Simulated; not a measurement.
# CH5AlOSi: a short trajectory

Aim: follow CH5AlOSi for 20 steps with a Langevin thermostat (500 K) and see how far bonds stretch and how energy moves between motion and potential.

The runs use an electronic-structure code, Gaussian basis; r2SCAN/6-31G* with D3(BJ) dispersion.

## 1. The geometry

The geometry comes from an earlier relaxation with PBE0-D4 in a triple-zeta def2 set; it is a stationary point, not always the lowest conformer.

9 atoms, charge 0, spin multiplicity 1.

Atoms are counted from 1 here; the program's logs count them from 0.

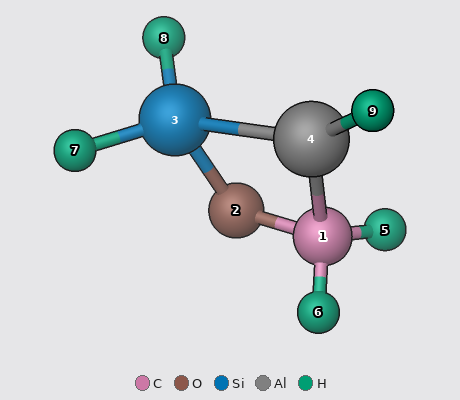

The structure; carbon pink, oxygen brown, silicon blue, aluminium grey, hydrogen teal; atoms are numbered from 1 in the order of the file.

## 2. The run

Contents of in.yaml:

```yaml
crystal:
  periodic: [false, false, false]
  atoms:
    - {symbol: C, position_ang: [-0.309925, 1.022509, -0.653461]}
    - {symbol: O, position_ang: [0.621057, -0.021319, -1.022882]}
    - {symbol: Si, position_ang: [0.767844, -1.223925, 0.135822]}
    - {symbol: Al, position_ang: [-0.858785, 0.279341, 1.121081]}
    - {symbol: H, position_ang: [-1.090163, 1.097597, -1.420084]}
    - {symbol: H, position_ang: [0.213334, 1.986033, -0.642954]}
    - {symbol: H, position_ang: [2.177739, -1.338349, 0.614965]}
    - {symbol: H, position_ang: [0.422400, -2.560607, -0.433275]}
    - {symbol: H, position_ang: [-1.855098, 0.712420, 2.283689]}
basis:
  gaussian: {orbitals: "6-31G*"}
hamiltonian: {xc: {name: r2SCAN}, dispersion: d3bj}
md: {timestep: 1 fs, n_steps: 20, ensemble: nvt_langevin, temperature: 500, initial_velocities: maxwell_boltzmann, friction: 0.01, seed: 17}
```

Run with:

```console
dft run in.yaml --threads 2 --pin off --events-out ev --progress --plain --max-ram 4352MiB
```

Standard output:

```text
Warning: the engine holds no damping parameters fitted to this dispersion correction and functional, so the run takes those fitted to r2scan beside the three-body term, which d3bj leaves out (hamiltonian.dispersion, under Limitations)
Functional definition: r2SCAN
  name "r2SCAN"
  cite "Furness, Kaplan, Ning, Perdew & Sun, J. Phys. Chem. Lett. 11, 8208 (2020) doi:10.1021/acs.jpclett.0c02405"
  cite "Furness, Kaplan, Ning, Perdew & Sun, J. Phys. Chem. Lett. 11, 9248 (2020) doi:10.1021/acs.jpclett.0c03077"
  parent r2scan
  parameter k0 = 0.174
  parameter k1 = 0.065
  parameter a1 = 4.9479
  exchange = r2scan_x(k0 = k0, k1 = k1, a1 = a1)
  correlation = r2scan_c
932 factors; their error is unknown
mean field evaluation 1: about -17629.0325 eV, gradient 5.2e1 eV
mean field evaluation 2: about -17536.2114 eV, gradient 1.7e2 eV
mean field evaluation 4: about -17634.6632 eV, gradient 1.5e1 eV
mean field evaluation 8: about -17635.1226 eV, gradient 1.8e-1 eV
mean field evaluation 16: about -17635.0572 eV, gradient 3.9e-5 eV
mean field -17635.05716003 eV, -648.0763971600 hartree, gradient 3.9e-5 eV, S^2 0.000000; 0 other end points of the search recorded, 0 dependent functions left out
the calculation of the forces begins
reference -17635.05717370 eV, -648.0763976625 hartree; 23, 23 occupied and 55, 55 virtual orbitals, 932 factors
md step     0: t =     0.00 fs  T =   444.4 K  F+E_penalty+E_count = -17635.10616519 eV  E_kin = 0.517040 eV  (26 SCF iters)
these checks for a lower state are left out or cut short: starts, cluster_reference, orbital_swaps, neighbouring_geometries, increment
932 factors; their error is unknown
mean field -17635.01981389 eV, -648.0750247147 hartree, gradient 1.5e-5 eV, S^2 0.000000; 0 other end points of the search recorded, 0 dependent functions left out
the calculation of the forces begins
reference -17635.01982762 eV, -648.0750252191 hartree; 23, 23 occupied and 55, 55 virtual orbitals, 932 factors
md step     1: t =     1.00 fs  T =   426.8 K  F+E_penalty+E_count = -17635.06879842 eV  E_kin = 0.496524 eV  (28 SCF iters)
these checks for a lower state are left out or cut short: starts, cluster_reference, orbital_swaps, neighbouring_geometries, increment
932 factors; their error is unknown
mean field -17634.93051183 eV, -648.0717429246 hartree, gradient 1.5e-5 eV, S^2 0.000000; 0 other end points of the search recorded, 0 dependent functions left out
the calculation of the forces begins
reference -17634.93052559 eV, -648.0717434302 hartree; 23, 23 occupied and 55, 55 virtual orbitals, 932 factors
md step     2: t =     2.00 fs  T =   355.4 K  F+E_penalty+E_count = -17634.97946820 eV  E_kin = 0.413490 eV  (29 SCF iters)
these checks for a lower state are left out or cut short: starts, cluster_reference, orbital_swaps, neighbouring_geometries, increment
932 factors; their error is unknown
mean field evaluation 32: about -17634.9007 eV, gradient 1.3e0 eV
mean field -17634.84239396 eV, -648.0685046524 hartree, gradient 1.4e-5 eV, S^2 0.000000; 0 other end points of the search recorded, 0 dependent functions left out
the calculation of the forces begins
reference -17634.84240772 eV, -648.0685051584 hartree; 23, 23 occupied and 55, 55 virtual orbitals, 932 factors
md step     3: t =     3.00 fs  T =   294.8 K  F+E_penalty+E_count = -17634.89131217 eV  E_kin = 0.342968 eV  (29 SCF iters)
these checks for a lower state are left out or cut short: starts, cluster_reference, orbital_swaps, neighbouring_geometries, increment
932 factors; their error is unknown
mean field -17634.79846394 eV, -648.0668902542 hartree, gradient 1.4e-5 eV, S^2 0.000000; 0 other end points of the search recorded, 0 dependent functions left out
the calculation of the forces begins
reference -17634.79847771 eV, -648.0668907601 hartree; 23, 23 occupied and 55, 55 virtual orbitals, 932 factors
md step     4: t =     4.00 fs  T =   279.3 K  F+E_penalty+E_count = -17634.84734016 eV  E_kin = 0.324893 eV  (30 SCF iters)
these checks for a lower state are left out or cut short: starts, cluster_reference, orbital_swaps, neighbouring_geometries, increment
932 factors; their error is unknown
mean field -17634.80469839 eV, -648.0671193659 hartree, gradient 1.4e-5 eV, S^2 0.000000; 0 other end points of the search recorded, 0 dependent functions left out
the calculation of the forces begins
reference -17634.80471215 eV, -648.0671198716 hartree; 23, 23 occupied and 55, 55 virtual orbitals, 932 factors
md step     5: t =     5.00 fs  T =   287.6 K  F+E_penalty+E_count = -17634.85354560 eV  E_kin = 0.334575 eV  (30 SCF iters)
these checks for a lower state are left out or cut short: starts, cluster_reference, orbital_swaps, neighbouring_geometries, increment
932 factors; their error is unknown
mean field -17634.82568485 eV, -648.0678906040 hartree, gradient 1.4e-5 eV, S^2 0.000000; 0 other end points of the search recorded, 0 dependent functions left out
the calculation of the forces begins
reference -17634.82569861 eV, -648.0678911096 hartree; 23, 23 occupied and 55, 55 virtual orbitals, 932 factors
md step     6: t =     6.00 fs  T =   334.7 K  F+E_penalty+E_count = -17634.87452084 eV  E_kin = 0.389397 eV  (30 SCF iters)
these checks for a lower state are left out or cut short: starts, cluster_reference, orbital_swaps, neighbouring_geometries, increment
932 factors; their error is unknown
mean field evaluation 64: about -17634.8130 eV, gradient 5.9e-4 eV
mean field -17634.81297705 eV, -648.0674236012 hartree, gradient 1.5e-5 eV, S^2 0.000000; 0 other end points of the search recorded, 0 dependent functions left out
the calculation of the forces begins
reference -17634.81299081 eV, -648.0674241069 hartree; 23, 23 occupied and 55, 55 virtual orbitals, 932 factors
md step     7: t =     7.00 fs  T =   305.5 K  F+E_penalty+E_count = -17634.86181995 eV  E_kin = 0.355418 eV  (30 SCF iters)
these checks for a lower state are left out or cut short: starts, cluster_reference, orbital_swaps, neighbouring_geometries, increment
932 factors; their error is unknown
mean field -17634.77324640 eV, -648.0659635265 hartree, gradient 1.6e-5 eV, S^2 0.000000; 0 other end points of the search recorded, 0 dependent functions left out
the calculation of the forces begins
reference -17634.77326016 eV, -648.0659640324 hartree; 23, 23 occupied and 55, 55 virtual orbitals, 932 factors
md step     8: t =     8.00 fs  T =   281.5 K  F+E_penalty+E_count = -17634.82212308 eV  E_kin = 0.327471 eV  (30 SCF iters)
these checks for a lower state are left out or cut short: starts, cluster_reference, orbital_swaps, neighbouring_geometries, increment
932 factors; their error is unknown
mean field -17634.74488852 eV, -648.0649213939 hartree, gradient 1.6e-5 eV, S^2 0.000000; 0 other end points of the search recorded, 0 dependent functions left out
the calculation of the forces begins
reference -17634.74490231 eV, -648.0649219004 hartree; 23, 23 occupied and 55, 55 virtual orbitals, 932 factors
md step     9: t =     9.00 fs  T =   258.1 K  F+E_penalty+E_count = -17634.79381677 eV  E_kin = 0.300207 eV  (30 SCF iters)
these checks for a lower state are left out or cut short: starts, cluster_reference, orbital_swaps, neighbouring_geometries, increment
932 factors; their error is unknown
mean field -17634.74600644 eV, -648.0649624765 hartree, gradient 1.7e-5 eV, S^2 0.000000; 0 other end points of the search recorded, 0 dependent functions left out
the calculation of the forces begins
reference -17634.74602024 eV, -648.0649629837 hartree; 23, 23 occupied and 55, 55 virtual orbitals, 932 factors
md step    10: t =    10.00 fs  T =   226.2 K  F+E_penalty+E_count = -17634.79498532 eV  E_kin = 0.263180 eV  (30 SCF iters)
these checks for a lower state are left out or cut short: starts, cluster_reference, orbital_swaps, neighbouring_geometries, increment
932 factors; their error is unknown
mean field -17634.75929746 eV, -648.0654509126 hartree, gradient 1.6e-5 eV, S^2 0.000000; 0 other end points of the search recorded, 0 dependent functions left out
the calculation of the forces begins
reference -17634.75931127 eV, -648.0654514201 hartree; 23, 23 occupied and 55, 55 virtual orbitals, 932 factors
md step    11: t =    11.00 fs  T =   237.9 K  F+E_penalty+E_count = -17634.80831848 eV  E_kin = 0.276778 eV  (30 SCF iters)
these checks for a lower state are left out or cut short: starts, cluster_reference, orbital_swaps, neighbouring_geometries, increment
932 factors; their error is unknown
mean field evaluation 96: about -17634.8340 eV, gradient 6.1e-3 eV
mean field -17634.76707537 eV, -648.0657367453 hartree, gradient 1.5e-5 eV, S^2 0.000000; 0 other end points of the search recorded, 0 dependent functions left out
the calculation of the forces begins
reference -17634.76708918 eV, -648.0657372528 hartree; 23, 23 occupied and 55, 55 virtual orbitals, 932 factors
md step    12: t =    12.00 fs  T =   261.0 K  F+E_penalty+E_count = -17634.81612925 eV  E_kin = 0.303595 eV  (30 SCF iters)
these checks for a lower state are left out or cut short: starts, cluster_reference, orbital_swaps, neighbouring_geometries, increment
932 factors; their error is unknown
mean field -17634.77310786 eV, -648.0659584352 hartree, gradient 1.6e-5 eV, S^2 0.000000; 0 other end points of the search recorded, 0 dependent functions left out
the calculation of the forces begins
reference -17634.77312166 eV, -648.0659589423 hartree; 23, 23 occupied and 55, 55 virtual orbitals, 932 factors
md step    13: t =    13.00 fs  T =   271.8 K  F+E_penalty+E_count = -17634.82219228 eV  E_kin = 0.316175 eV  (30 SCF iters)
these checks for a lower state are left out or cut short: starts, cluster_reference, orbital_swaps, neighbouring_geometries, increment
932 factors; their error is unknown
mean field -17634.78659015 eV, -648.0664539004 hartree, gradient 1.6e-5 eV, S^2 0.000000; 0 other end points of the search recorded, 0 dependent functions left out
the calculation of the forces begins
reference -17634.78660394 eV, -648.0664544072 hartree; 23, 23 occupied and 55, 55 virtual orbitals, 932 factors
md step    14: t =    14.00 fs  T =   280.9 K  F+E_penalty+E_count = -17634.83570939 eV  E_kin = 0.326782 eV  (30 SCF iters)
these checks for a lower state are left out or cut short: starts, cluster_reference, orbital_swaps, neighbouring_geometries, increment
932 factors; their error is unknown
mean field -17634.79702418 eV, -648.0668373440 hartree, gradient 1.7e-5 eV, S^2 0.000000; 0 other end points of the search recorded, 0 dependent functions left out
the calculation of the forces begins
reference -17634.79703797 eV, -648.0668378506 hartree; 23, 23 occupied and 55, 55 virtual orbitals, 932 factors
md step    15: t =    15.00 fs  T =   296.2 K  F+E_penalty+E_count = -17634.84617930 eV  E_kin = 0.344543 eV  (29 SCF iters)
these checks for a lower state are left out or cut short: starts, cluster_reference, orbital_swaps, neighbouring_geometries, increment
932 factors; their error is unknown
mean field evaluation 128: about -17634.7759 eV, gradient 1.7e-5 eV
mean field -17634.77591271 eV, -648.0660615118 hartree, gradient 1.7e-5 eV, S^2 0.000000; 0 other end points of the search recorded, 0 dependent functions left out
the calculation of the forces begins
reference -17634.77592650 eV, -648.0660620183 hartree; 23, 23 occupied and 55, 55 virtual orbitals, 932 factors
md step    16: t =    16.00 fs  T =   319.2 K  F+E_penalty+E_count = -17634.82509643 eV  E_kin = 0.371291 eV  (28 SCF iters)
these checks for a lower state are left out or cut short: starts, cluster_reference, orbital_swaps, neighbouring_geometries, increment
932 factors; their error is unknown
mean field -17634.72520218 eV, -648.0641979340 hartree, gradient 1.8e-5 eV, S^2 0.000000; 0 other end points of the search recorded, 0 dependent functions left out
the calculation of the forces begins
reference -17634.72521595 eV, -648.0641984402 hartree; 23, 23 occupied and 55, 55 virtual orbitals, 932 factors
932 factors; their error is unknown
mean field -17634.72520218 eV, -648.0641979340 hartree, gradient 1.9e-5 eV, S^2 0.000000; 1 other end points of the search recorded, 0 dependent functions left out
the calculation of the forces begins
reference -17634.72521595 eV, -648.0641984402 hartree; 23, 23 occupied and 55, 55 virtual orbitals, 932 factors
md step    17: t =    17.00 fs  T =   252.7 K  F+E_penalty+E_count = -17634.77439931 eV  E_kin = 0.293934 eV  (29 SCF iters)
these checks for a lower state are left out or cut short: starts, cluster_reference, orbital_swaps, neighbouring_geometries, increment
932 factors; their error is unknown
mean field evaluation 160: about -17634.7000 eV, gradient 6.1e-5 eV
mean field -17634.69999247 eV, -648.0632714943 hartree, gradient 1.9e-5 eV, S^2 0.000000; 0 other end points of the search recorded, 0 dependent functions left out
the calculation of the forces begins
reference -17634.70000622 eV, -648.0632719997 hartree; 23, 23 occupied and 55, 55 virtual orbitals, 932 factors
md step    18: t =    18.00 fs  T =   233.7 K  F+E_penalty+E_count = -17634.74917875 eV  E_kin = 0.271917 eV  (28 SCF iters)
these checks for a lower state are left out or cut short: starts, cluster_reference, orbital_swaps, neighbouring_geometries, increment
932 factors; their error is unknown
mean field -17634.74715794 eV, -648.0650047933 hartree, gradient 1.9e-5 eV, S^2 0.000000; 0 other end points of the search recorded, 0 dependent functions left out
the calculation of the forces begins
reference -17634.74717166 eV, -648.0650052975 hartree; 23, 23 occupied and 55, 55 virtual orbitals, 932 factors
md step    19: t =    19.00 fs  T =   283.4 K  F+E_penalty+E_count = -17634.79629820 eV  E_kin = 0.329712 eV  (30 SCF iters)
these checks for a lower state are left out or cut short: starts, cluster_reference, orbital_swaps, neighbouring_geometries, increment
932 factors; their error is unknown
mean field -17634.83301692 eV, -648.0681600526 hartree, gradient 1.9e-5 eV, S^2 0.000000; 0 other end points of the search recorded, 0 dependent functions left out
the calculation of the forces begins
reference -17634.83303060 eV, -648.0681605553 hartree; 23, 23 occupied and 55, 55 virtual orbitals, 932 factors
932 factors; their error is unknown
mean field evaluation 192: about -17634.8330 eV, gradient 2.4e-3 eV
mean field -17634.83301692 eV, -648.0681600526 hartree, gradient 1.9e-5 eV, S^2 0.000000; 1 other end points of the search recorded, 0 dependent functions left out
the calculation of the forces begins
reference -17634.83303060 eV, -648.0681605553 hartree; 23, 23 occupied and 55, 55 virtual orbitals, 932 factors
md step    20: t =    20.00 fs  T =   351.3 K  F+E_penalty+E_count = -17634.88207989 eV  E_kin = 0.408692 eV  (27 SCF iters)
Total energy: -17634.88209357 eV, -648.0699635862 hartree
Atom 0 at    -0.362159     0.962120    -0.622083 Å, force    -0.619213    -1.243790    -1.209932 eV/Å
Atom 1 at     0.588089    -0.077967    -1.150014 Å, force    -0.237744    -0.341581     1.865957 eV/Å
Atom 2 at     0.788637    -1.193129     0.180537 Å, force    -0.762114     0.235561    -0.999177 eV/Å
Atom 3 at    -0.887224     0.247238     1.176830 Å, force     0.390375    -0.104443    -0.015266 eV/Å
Atom 4 at    -1.179347     0.888230    -1.372967 Å, force    -0.050283     0.515276     0.372474 eV/Å
Atom 5 at     0.078979     1.937970    -0.718664 Å, force     0.417791     0.678656    -0.110289 eV/Å
Atom 6 at     2.113771    -1.055586     0.744834 Å, force     0.993178     0.073504     0.420333 eV/Å
Atom 7 at     0.699166    -2.652569    -0.178725 Å, force    -0.070111     0.197246    -0.168988 eV/Å
Atom 8 at    -1.715879     0.745007     2.454804 Å, force    -0.061878    -0.010429    -0.155113 eV/Å
Dipole moment:    -0.350359     0.136952     0.333550 e Å
```

Wall time 66 s (2 threads of Arm Neoverse V1, shared host); peak memory 0.4 GiB.

## 3. Frames and traces

Step by step, with energies from the first frame:

```csv
time (fs),T (K),potential (meV),Si3–H7 (Å)
0.0,444,0.0,1.493
1.0,427,37.4,1.452
2.0,355,126.7,1.421
3.0,295,214.9,1.406
4.0,279,258.8,1.409
5.0,288,252.6,1.431
6.0,335,231.6,1.468
7.0,306,244.3,1.513
8.0,281,284.0,1.553
9.0,258,312.3,1.584
10.0,226,311.2,1.602
11.0,238,297.8,1.603
12.0,261,290.0,1.588
13.0,272,284.0,1.557
14.0,281,270.5,1.515
15.0,296,260.0,1.467
16.0,319,281.1,1.423
17.0,253,331.8,1.393
18.0,234,357.0,1.386
19.0,283,309.9,1.405
20.0,351,224.1,1.447
```

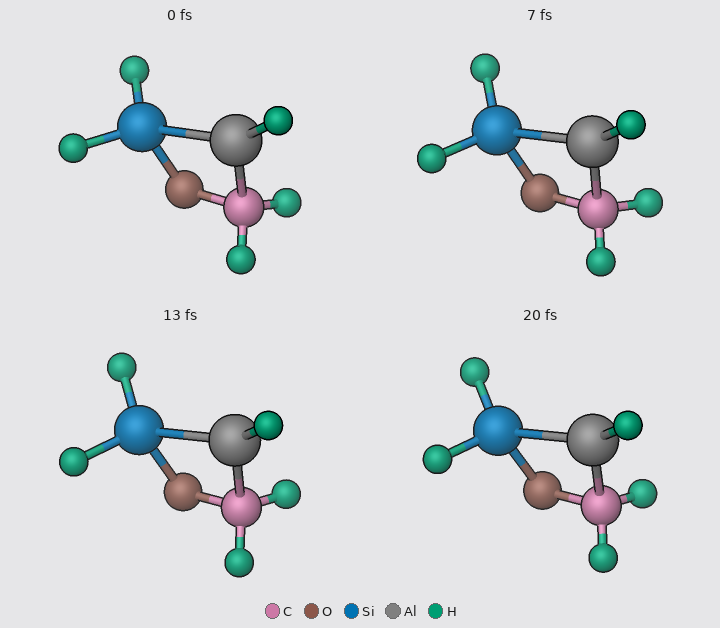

Four frames; sticks are those of the first frame.

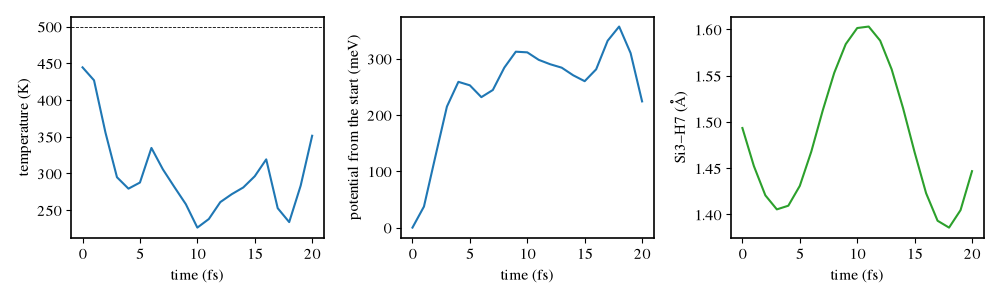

Temperature (the set value dashed), potential energy and the bond that swings most.

Positions (Å) and forces (eV/Å) at 20.0 fs:

```xyz
9

C    -0.362    0.962   -0.622   -0.619   -1.244   -1.210
O     0.588   -0.078   -1.150   -0.238   -0.342    1.866
Si    0.789   -1.193    0.181   -0.762    0.236   -0.999
Al   -0.887    0.247    1.177    0.390   -0.104   -0.015
H    -1.179    0.888   -1.373   -0.050    0.515    0.372
H     0.079    1.938   -0.719    0.418    0.679   -0.110
H     2.114   -1.056    0.745    0.993    0.074    0.420
H     0.699   -2.653   -0.179   -0.070    0.197   -0.169
H    -1.716    0.745    2.455   -0.062   -0.010   -0.155
```

## 4. Outcome

| quantity | value |
| --- | --- |
| length | 20 steps of 1.0 fs |
| temperature, first and last frame | 444, 351 K |
| temperature, second half | mean 274 K, from 226 to 351 K |
| swing of the potential | 357 meV |
| range of Si3–H7 | 1.386 to 1.603 Å |

What this shows: The temperature starts at 444 K and ranges from 226 to 444 K; in so small a system it swings widely. The first value differs from the one set because the log counts other degrees of freedom than the draw of velocities did. Si3–H7 swings most, by 0.22 Å; no bond breaks. A run of 20 fs gives no averages.
